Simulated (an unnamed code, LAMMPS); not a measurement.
## Glassy 89SiO2-11BaO (mol %) (165 atoms): a short ab initio trajectory

Wanted: a short trajectory of glassy 89SiO2-11BaO (mol %) (165 atoms) with its pair distributions.

Calculated with the unnamed code; Kohn-Sham DFT, PBE, PAW (set soft_2), plane waves.

### Step 1. The starting structure

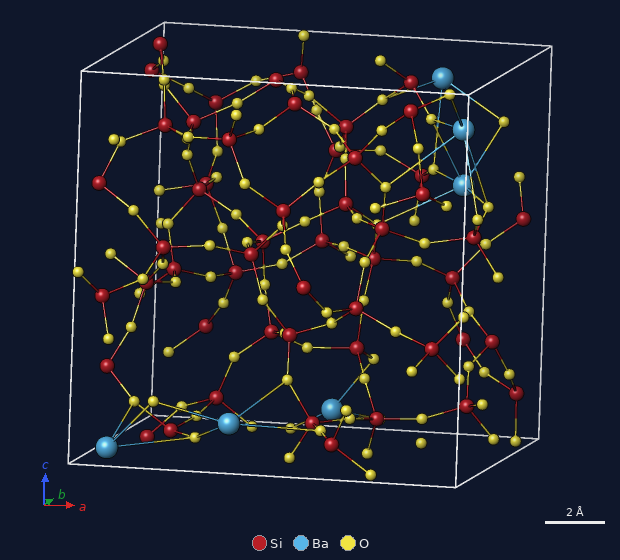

The cell as given, slightly off an axis (silicon red, barium blue, oxygen yellow). Bonds to atoms that aren't drawn are left out. Some periodic images of atoms are drawn too.

The cell holds 165 atoms: 51 Si, 6 Ba and 108 O. Its edges and angles: a = 13.552 Å, b = 13.552 Å, c = 13.552 Å, α = 90.0°, β = 90.0°, γ = 90.0°. 165 atoms (51 Si, 6 Ba, 108 O) placed at random at 2.62 g/cm³, melted at 4000 K for 10 ps at fixed volume with the Morse and Coulomb pair potential with partial charges (Pedone, Malavasi, Menziani, Cormack and Segre, J. Phys. Chem. B 110, 11780 (2006)). Quenched from 4000 K to 300 K at 25 K/ps and fixed volume, held 10 ps at zero pressure.

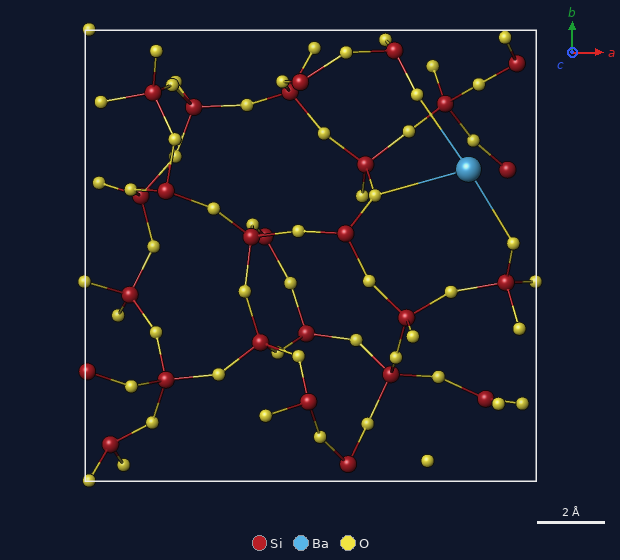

A slice 6 Å thick through the middle of the cell. Bonds to atoms that aren't drawn are left out.

What the set-up can't give: The quench rate of 25 K/ps is many orders above laboratory rates, so the cell is likely richer in defects and strain than a real sample. The network of bonds at the start is that of the classical potential that made the cell, and needn't be the one that DFT or experiment would give. Only the Γ point is sampled, in a cell whose shortest periodic width is 14 Å. No spin–orbit coupling is included, so levels derived from the heavy atoms are approximate.

### Step 2. How the cell was made

A classical potential makes the cell.

This step: classical MD, Morse and Coulomb pair potential with partial charges (Pedone, Malavasi, Menziani, Cormack and Segre, J. Phys. Chem. B 110, 11780 (2006)) (LAMMPS 22 Jul 2025 - Update 4).

Input file in.lmp:

```
# melt-quench of Si51Ba6O108
units metal
atom_style charge
boundary p p p
region box block 0 13.6192 0 13.6192 0 13.6192
create_box 3 box
mass 1 28.0850   # Si
mass 2 137.3270   # Ba
mass 3 15.9990   # O
create_atoms 1 random 51 496425 NULL overlap 1.5 maxtry 2000
create_atoms 2 random 6 496432 NULL overlap 1.5 maxtry 2000
create_atoms 3 random 108 496439 NULL overlap 1.5 maxtry 2000
pair_style hybrid/overlay pedone 5.5 coul/long 8.0
pair_coeff * * coul/long
pair_coeff 1 3 pedone 0.340554 2.006700 2.100000 1   # Si-O
pair_coeff 2 3 pedone 0.065011 1.547596 3.393410 5   # Ba-O
pair_coeff 3 3 pedone 0.042395 1.379316 3.618701 22   # O-O
set type 1 charge 2.4
set type 2 charge 1.2
set type 3 charge -1.2
kspace_style pppm 1.0e-4
neigh_modify delay 0 every 1 check yes
thermo_style custom step time temp pe press density
thermo_modify norm yes
timestep 0.002
thermo 100
min_style cg
minimize 1e-4 1e-4 200 2000
reset_timestep 0
velocity all create 4000 496426 mom yes dist gaussian
fix lim all nve/limit 0.05
fix lan all langevin 4000 4000 0.2 496427 zero yes
thermo 500
run 1000 post no
# [... 7 lines left out ...]
fix md all nvt temp 4000 300 0.2
run 74000 post no
unfix md
thermo 1666
fix md all npt temp 300 300 0.2 iso 0 0 2
run 5000 post no
unfix md
write_dump all custom glass.dump id type xs ys zs modify sort id
```

Launch:

```
lmp -in in.lmp -log none -nocite
```

Numbers of over 12 decimals in the logs are rounded to 6 here.

Log:

```text
LAMMPS (22 Jul 2025 - Update 4)
Created orthogonal box = (0 0 0) to (13.6192 13.6192 13.6192)
Created 51 atoms
Created 6 atoms
Created 108 atoms
PPPM initialization ...
  G vector (1/distance) = 0.38247529
  grid = 15 15 15
  estimated relative force accuracy = 6.0922181e-05
   Step          Time           Temp          PotEng         Press         Density
         0   0              0             -3.4516781      508779.76      2.6189922
       100   0.2            0             -16.686372     -43541.241      2.6189922
       115   0.23           0             -16.758988     -46105.882      2.6189922
Minimization stats:
  Stopping criterion = energy tolerance
  Energy initial, next-to-last, final =
     -3.45167808106648  -16.7574220397233  -16.7589879263965
  Force two-norm initial, final = 404.75593 3.2694692
  Iterations, force evaluations = 115 142
[... 7 lines left out ...]
      1666   3.332          4253.0378     -16.250163      22759.5        2.6189922
      2499   4.998          3927.8471     -16.248237      14947.67       2.6189922
      3332   6.664          4117.1257     -16.26014       3921.9314      2.6189922
      4165   8.33           3815.272      -16.179525     -16854.012      2.6189922
      4998   9.996          3677.3953     -16.287517     -3706.4509      2.6189922
[... 2 lines left out ...]
   Step          Time           Temp          PotEng         Press         Density
[... 12 lines left out ...]
   Step          Time           Temp          PotEng         Press         Density
[... 1 line left out ...]
     81634   163.268        293.25483     -16.940852      801.22686      2.6710322
     83300   166.6          347.47576     -16.9381       -4081.6979      2.660579
     84966   169.932        311.3035      -16.938289      4715.2315      2.6648867
     85000   170            341.00569     -16.942275      1971.2307      2.6579075
```

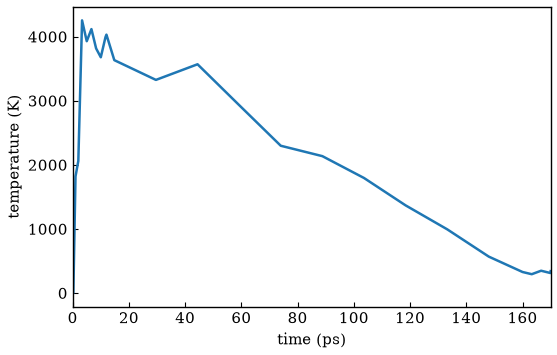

Temperature against time.

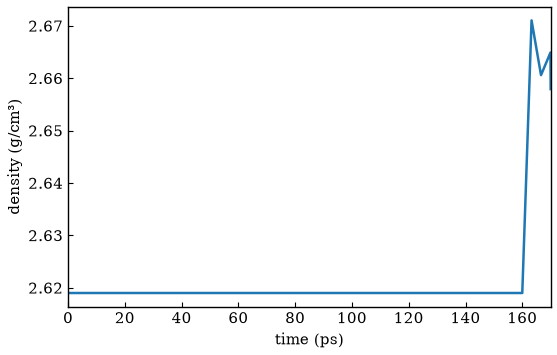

Density against time.

### Step 3. Dynamics started at 300 K

A Nosé–Hoover thermostat steers the temperature while disturbing the dynamics little. The time step is 1.0 fs.

Input file input.yaml:

```yaml
crystal:
  lattice:
    - [13.55241, 0.0, 0.0]
    - [0.0, 13.55241, 0.0]
    - [0.0, 0.0, 13.55241]
  atoms:
    - { symbol: Si, position: [0.58317, 0.03785, 0.47923] }
    - { symbol: Si, position: [0.2614, 0.54537, 0.11682] }
    - { symbol: Si, position: [0.71823, 0.63057, 0.93656] }
    - { symbol: Si, position: [0.47697, 0.8847, 0.71757] }
    - { symbol: Si, position: [0.68949, 0.48152, 0.09651] }
    - { symbol: Si, position: [0.14338, 0.98188, 0.80752] }
    - { symbol: Si, position: [0.02212, 0.33314, 0.20943] }
    - { symbol: Si, position: [0.56657, 0.28014, 0.10315] }
    - { symbol: Si, position: [0.96824, 0.86003, 0.13123] }
    - { symbol: Si, position: [0.68603, 0.95466, 0.65687] }
    - { symbol: Si, position: [0.66247, 0.06546, 0.08103] }
    - { symbol: Si, position: [0.2409, 0.82934, 0.39892] }
    - { symbol: Si, position: [0.3984, 0.54251, 0.29294] }
    - { symbol: Si, position: [0.80097, 0.97931, 0.24366] }
    - { symbol: Si, position: [0.93657, 0.69047, 0.28178] }
    - { symbol: Si, position: [0.45421, 0.86318, 0.48846] }
    - { symbol: Si, position: [0.13897, 0.97066, 0.23889] }
    - { symbol: Si, position: [0.18454, 0.51969, 0.81766] }
    - { symbol: Si, position: [0.60007, 0.63696, 0.25198] }
    - { symbol: Si, position: [0.01025, 0.81497, 0.90174] }
    - { symbol: Si, position: [0.19498, 0.31519, 0.05851] }
    - { symbol: Si, position: [0.54354, 0.68264, 0.80638] }
    - { symbol: Si, position: [0.1578, 0.30002, 0.83477] }
    - { symbol: Si, position: [0.93316, 0.44058, 0.57807] }
    - { symbol: Si, position: [0.38401, 0.56548, 0.93065] }
    - { symbol: Si, position: [0.62156, 0.70209, 0.47314] }
    - { symbol: Si, position: [0.57752, 0.549, 0.62836] }
    - { symbol: Si, position: [0.79841, 0.83678, 0.41766] }
    - { symbol: Si, position: [0.9117, 0.52412, 0.13699] }
    - { symbol: Si, position: [0.49517, 0.17616, 0.6521] }
    - { symbol: Si, position: [0.36843, 0.54178, 0.52131] }
    - { symbol: Si, position: [0.82017, 0.15213, 0.92859] }
    [... 127 atom lines left out ...]
    - { symbol: O, position: [0.15778, 0.95368, 0.68701] }
    - { symbol: O, position: [0.66583, 0.97862, 0.5377] }
    - { symbol: O, position: [0.10363, 0.2897, 0.12943] }
    - { symbol: O, position: [0.9728, 0.42366, 0.15723] }
    - { symbol: O, position: [0.03492, 0.84082, 0.59418] }
    - { symbol: O, position: [0.47613, 0.61743, 0.24826] }
kpoints:
  mp_grid: { grid: [1, 1, 1] }
hamiltonian:
  xc: pbe
scf:
  occupations: { method: fixed }
output:
  forces: true
md:
  timestep: 1.0
  n_steps: 58
  ensemble: nvt_nose_hoover
  temperature: 300
  initial_velocities: maxwell_boltzmann
  seed: 5569
```

Launch:

```
dft run input.yaml --threads 4 --pin off --max-ram 8192MiB --backend cpu --events-out ev --progress --plain --runs-dir out
```

Log:

```text
Warning: md: disabling space-group detection — thermal motion breaks the input geometry's symmetry, so no spatial operation reduces the k-mesh or symmetrises the density; time reversal is kept, so that k and −k are solved as one point where they differ and the mesh holds both, and exact exchange and, on two spinor components, a DFT+U term hold to it where the run has them: [...]
Engine: dft, aarch64-unknown-linux-gnu
Pseudopotentials: kind: paw
Pseudopotential: Si, paw, valence charge 4, recommended cutoff 420 eV (normal), Si.paw
Pseudopotential: Ba, paw, valence charge 10, recommended cutoff 420 eV (normal), Ba.paw
Pseudopotential: O, paw, valence charge 6, recommended cutoff 420 eV (normal), O.paw
[... 5 lines on functional and potentials left out ...]
Crystal: 165 atoms, lattice volume = 2489.142 Å³
Basis set: ecut = 420 eV, 48501 PW (Γ), exchange–correlation on 192×192×192 points (8 copies of the dense FFT grid, shifted against one another)
Bands: 621, of which v1, the nominal top of the filled ones, is band 456 counted from 1 (455 counted from 0)
Symmetry: 1 space group operations
k-points: 1
[... 7 lines on functional and potentials left out ...]
Initial density: superposition of atomic densities (neutral atoms: chi_scale 0, normalization atom), corrected by the library's trained network
Initial wavefunctions: pseudopotential atomic-orbital guess
Functional: x = pbe(κ = 0.804, μ = 0.219515), c = pbe(β = 0.066725)
SCF iter   1: F=—  HF=-129581.976120 eV  |F-HF|=—  |Δ(HF+E_count)|=         —  Δρ=1.96e-3  dr2=1.29e-1  ethr=1.77e-3  ⟨swp⟩=7.0  Hψ=2230  notcnv=0  defer=162
preconditioner: auto → Resta (q_TF=auto, 2.308 Å⁻¹)  ε∞=2.9  [insulator: Δε(μ)=3.385 eV  Ē_g=16.041 eV  n_scr=484 (ndim 8)  ℏωp=22.3 eV  f_vac=0.195  ε∞_Penn≈2.9]
SCF iter   2: F=—  HF=-129581.983291 eV  |F-HF|=—  |Δ(HF+E_count)|=   7.17e-3  Δρ=1.01e-3  dr2=3.15e-2  ethr=1.41e-5  ⟨swp⟩=4.0  Hψ=988  notcnv=0  defer=163
SCF iter   3: F=—  HF=-129581.987989 eV  |F-HF|=—  |Δ(HF+E_count)|=   4.70e-3  Δρ=5.11e-4  dr2=8.82e-3  ethr=3.45e-6  ⟨swp⟩=4.0  Hψ=822  notcnv=0  defer=142
automatic band count: iteration 3 solves 600 bands in place of 621: the levels show a gap, and the empty bands left out lie too high to hold charge; the band table lists the bands solved (type scf.n_extra_bands for more)
SCF iter   4: F=—  HF=-129581.987421 eV  |F-HF|=—  |Δ(HF+E_count)|=   5.68e-4  Δρ=1.62e-4  dr2=8.39e-4  ethr=9.67e-7  ⟨swp⟩=3.0  Hψ=821  notcnv=0  defer=142
SCF iter   5: F=—  HF=-129581.987423 eV  |F-HF|=—  |Δ(HF+E_count)|=   1.85e-6  Δρ=9.50e-5  dr2=2.10e-4  ethr=9.19e-8  ⟨swp⟩=2.0  Hψ=821  notcnv=0  defer=142
SCF iter   6: F=—  HF=-129581.987377 eV  |F-HF|=—  |Δ(HF+E_count)|=   4.57e-5  Δρ=2.54e-5  dr2=1.74e-5  ethr=2.31e-8  ⟨swp⟩=2.0  Hψ=822  notcnv=0  defer=142
SCF iter   7: F=—  HF=-129581.987451 eV  |F-HF|=—  |Δ(HF+E_count)|=   7.35e-5  Δρ=1.12e-5  dr2=2.97e-6  ethr=1.91e-9  ⟨swp⟩=3.0  Hψ=1055  notcnv=0  defer=142
SCF iter   8: F=—  HF=-129581.987452 eV  |F-HF|=—  |Δ(HF+E_count)|=   8.59e-7  Δρ=7.27e-6  dr2=1.16e-6  ethr=3.26e-10  ⟨swp⟩=3.0  Hψ=851  notcnv=0  defer=142
SCF iter   9: F=-129581.987452 eV  HF=-129581.987452 eV  |F-HF|=1.90e-8  |Δ(HF+E_count)|=   1.27e-7  Δρ=1.79e-6  dr2=7.64e-8  ethr=1.10e-11  ⟨swp⟩=3.0  Hψ=2240  notcnv=0
SCF 1 converged in 9 iterations: F = -129581.987452 eV  dr2 = 7.64e-8
  greatest PAW one-centre occupation: 0.954 electrons in one spin orbital (limit 2), on the Ba atom at site 55 (counted from 0), in its partial waves of l = 0
md step     0: t =     0.00 fs  T =   300.0 K  F+E_penalty+E_count = -129581.98745163 eV  E_kin = 6.359592 eV  conserved = -129575.62785969 eV  (9 SCF iters)
[... from here on, the SCF cycles and remarks between the steps are left out ...]
md step     1: t =     1.00 fs  T =   303.9 K  F+E_penalty+E_count = -129582.07094505 eV  E_kin = 6.442775 eV  conserved = -129575.62816815 eV  (8 SCF iters)
md step     2: t =     2.00 fs  T =   321.0 K  F+E_penalty+E_count = -129582.43708448 eV  E_kin = 6.805388 eV  conserved = -129575.63166761 eV  (8 SCF iters)
md step     3: t =     3.00 fs  T =   348.7 K  F+E_penalty+E_count = -129583.03013287 eV  E_kin = 7.392376 eV  conserved = -129575.63759113 eV  (8 SCF iters)
md step     4: t =     4.00 fs  T =   382.6 K  F+E_penalty+E_count = -129583.75603632 eV  E_kin = 8.110924 eV  conserved = -129575.64453982 eV  (9 SCF iters)
md step     5: t =     5.00 fs  T =   417.6 K  F+E_penalty+E_count = -129584.50404113 eV  E_kin = 8.851611 eV  conserved = -129575.65094303 eV  (4 SCF iters)
md step     6: t =     6.00 fs  T =   448.7 K  F+E_penalty+E_count = -129585.17111817 eV  E_kin = 9.512413 eV  conserved = -129575.65550929 eV  (4 SCF iters)
md step     7: t =     7.00 fs  T =   472.6 K  F+E_penalty+E_count = -129585.68212031 eV  E_kin = 10.018609 eV  conserved = -129575.65753531 eV  (4 SCF iters)
md step     8: t =     8.00 fs  T =   487.5 K  F+E_penalty+E_count = -129586.00116269 eV  E_kin = 10.334153 eV  conserved = -129575.65697342 eV  (4 SCF iters)
md step     9: t =     9.00 fs  T =   493.6 K  F+E_penalty+E_count = -129586.13299563 eV  E_kin = 10.463201 eV  conserved = -129575.65431626 eV  (4 SCF iters)
md step    10: t =    10.00 fs  T =   492.6 K  F+E_penalty+E_count = -129586.11569450 eV  E_kin = 10.442987 eV  conserved = -129575.65041326 eV  (9 SCF iters)
md step    11: t =    11.00 fs  T =   487.3 K  F+E_penalty+E_count = -129586.00755491 eV  E_kin = 10.330902 eV  conserved = -129575.64625031 eV  (4 SCF iters)
md step    12: t =    12.00 fs  T =   480.7 K  F+E_penalty+E_count = -129585.87177208 eV  E_kin = 10.189354 eV  conserved = -129575.64271802 eV  (4 SCF iters)
md step    13: t =    13.00 fs  T =   475.1 K  F+E_penalty+E_count = -129585.76246216 eV  E_kin = 10.071927 eV  conserved = -129575.64042599 eV  (4 SCF iters)
md step    14: t =    14.00 fs  T =   472.4 K  F+E_penalty+E_count = -129585.71486108 eV  E_kin = 10.013629 eV  conserved = -129575.63961774 eV  (4 SCF iters)
md step    15: t =    15.00 fs  T =   473.0 K  F+E_penalty+E_count = -129585.74121034 eV  E_kin = 10.026772 eV  conserved = -129575.64017963 eV  (3 SCF iters)
md step    16: t =    16.00 fs  T =   476.6 K  F+E_penalty+E_count = -129585.83229651 eV  E_kin = 10.102442 eV  conserved = -129575.64172122 eV  (4 SCF iters)
md step    17: t =    17.00 fs  T =   481.9 K  F+E_penalty+E_count = -129585.96327383 eV  E_kin = 10.216206 eV  conserved = -129575.64372362 eV  (4 SCF iters)
md step    18: t =    18.00 fs  T =   487.6 K  F+E_penalty+E_count = -129586.10161291 eV  E_kin = 10.335936 eV  conserved = -129575.64569361 eV  (3 SCF iters)
md step    19: t =    19.00 fs  T =   492.0 K  F+E_penalty+E_count = -129586.21485577 eV  E_kin = 10.429486 eV  conserved = -129575.64727439 eV  (4 SCF iters)
md step    20: t =    20.00 fs  T =   493.9 K  F+E_penalty+E_count = -129586.27631143 eV  E_kin = 10.470345 eV  conserved = -129575.64830880 eV  (9 SCF iters)
md step    21: t =    21.00 fs  T =   492.5 K  F+E_penalty+E_count = -129586.26777689 eV  E_kin = 10.440387 eV  conserved = -129575.64882106 eV  (4 SCF iters)
md step    22: t =    22.00 fs  T =   487.3 K  F+E_penalty+E_count = -129586.17958390 eV  E_kin = 10.330014 eV  conserved = -129575.64891905 eV  (4 SCF iters)
md step    23: t =    23.00 fs  T =   478.2 K  F+E_penalty+E_count = -129586.00927314 eV  E_kin = 10.136935 eV  conserved = -129575.64868308 eV  (4 SCF iters)
[...]
md step    51: t =    51.00 fs  T =   493.2 K  F+E_penalty+E_count = -129587.01959715 eV  E_kin = 10.455337 eV  conserved = -129575.64810566 eV  (4 SCF iters)
md step    52: t =    52.00 fs  T =   504.4 K  F+E_penalty+E_count = -129587.29148870 eV  E_kin = 10.692039 eV  conserved = -129575.64965875 eV  (3 SCF iters)
md step    53: t =    53.00 fs  T =   512.1 K  F+E_penalty+E_count = -129587.49162525 eV  E_kin = 10.856038 eV  conserved = -129575.65105672 eV  (4 SCF iters)
md step    54: t =    54.00 fs  T =   515.5 K  F+E_penalty+E_count = -129587.60017537 eV  E_kin = 10.927897 eV  conserved = -129575.65215392 eV  (4 SCF iters)
md step    55: t =    55.00 fs  T =   513.9 K  F+E_penalty+E_count = -129587.60257059 eV  E_kin = 10.893569 eV  conserved = -129575.65277760 eV  (4 SCF iters)
md step    56: t =    56.00 fs  T =   507.0 K  F+E_penalty+E_count = -129587.49223488 eV  E_kin = 10.747082 eV  conserved = -129575.65275017 eV  (4 SCF iters)
md step    57: t =    57.00 fs  T =   495.0 K  F+E_penalty+E_count = -129587.27321579 eV  E_kin = 10.493087 eV  conserved = -129575.65194464 eV  (3 SCF iters)
md step    58: t =    58.00 fs  T =   478.7 K  F+E_penalty+E_count = -129586.96188396 eV  E_kin = 10.148435 eV  conserved = -129575.65035224 eV  (9 SCF iters)
SCF converged after 9 iterations
Free energy (F): -129586.961884 eV
Harris-Foulkes:  -129586.961884 eV  (|F-HF|=6.62e-9)
Internal energy: -129586.961884 eV  (E = F + TS)
E sigma→0 (E₀):  -129586.961884 eV
Fermi energy:    4.024740 eV
--- Per-component energies (eV) ---
  E_band       = -4547.208019
  E_kinetic    = 22530.827575
  E_local      = -65162.637399  (includes V_loc(G=0)·N_el)
  E_nonlocal   = 6741.774889
  E_hartree    = 24562.116635
  E_xc         = -11865.624476
  E_vxc        = -13466.095723  (∫ρ·V_xc dr)
  E_paw        = -74679.162373  (= ΣΔE_a)
  E_vpaw       = -4315.597262  (= ΣTr[D̂ρ^β])
  E_aug_tail   = 0.275951  (compensation charges beyond the density's cutoff)
  E_ewald      = -31714.532685
  E_smearing   = -0.000000  (= −TS)
  E_closure    = -0.000000  (closes the sum)
  Σ components = -129586.961884   (vs F -129586.961884, Δ=0.00e0)
--- Forces (eV/Å), atoms counted from 1 ---
  atom   1  Si    -0.93750734    -1.97367203     0.76922265
  atom   2  Si     1.42246166    -1.39238418     0.90491013
  atom   3  Si     2.81634187     0.27521350     1.04395279
  atom   4  Si    -0.05869182     0.45146974     0.23941785
  atom   5  Si    -0.78864497    -0.03025282     0.82521058
  atom   6  Si    -2.18007212    -0.89444983    -1.08971713
  atom   7  Si     0.10729049    -2.34836418    -0.87880036
  atom   8  Si    -0.12106333     2.58899858    -1.00636700
  atom   9  Si    -0.16952475    -3.58475716     1.63432061
  atom  10  Si     0.26339547     1.80194270    -0.70644097
  atom  11  Si    -0.47425681    -0.98814583    -0.07351087
  atom  12  Si    -1.94858475    -0.12839838     0.04649111
  atom  13  Si    -0.15261174     0.49185358     1.31153992
  atom  14  Si    -1.23948445    -1.26806196     0.28028238
[...]
atom 164  O      0.70759384    -0.90314391     0.05049483
  atom 165  O      1.02104095    -0.44668084     0.35126195
  max |Σ_I F_I| component: 6.17e-5 eV/Å
--- MD trajectory: 58 steps, t = 0.0 → 58.0 fs ---
  final state: T = 478.7 K   F+E_penalty+E_count = -129586.96188396 eV   E_kin = 10.148435 eV
  conserved energy: peak-to-peak 2.968e-2 eV (1.799e-4 eV/atom) over 58.0 fs
```

Run time: 28 min. Hardware: 4 threads of Arm Neoverse V2, shared host; peak memory 3.8 GiB.

Reading the cycles: dr2 is the Hartree energy of the density residual (eV), the measure of convergence; HF is the Harris–Foulkes estimate of the energy, which meets the free energy F at convergence.

The program notes that it switched symmetry off.

[end of part 1 of 3]

[Logs are printed without paths, hosts, clocks, repeated set-up lines and the standing remarks that a program may print on its own settings, such as how far it seeks lower states.]

[Hosts, paths, dates, database ids (printed as entryN), source tags and the programs' standing remarks are cut or masked in the printed files.]
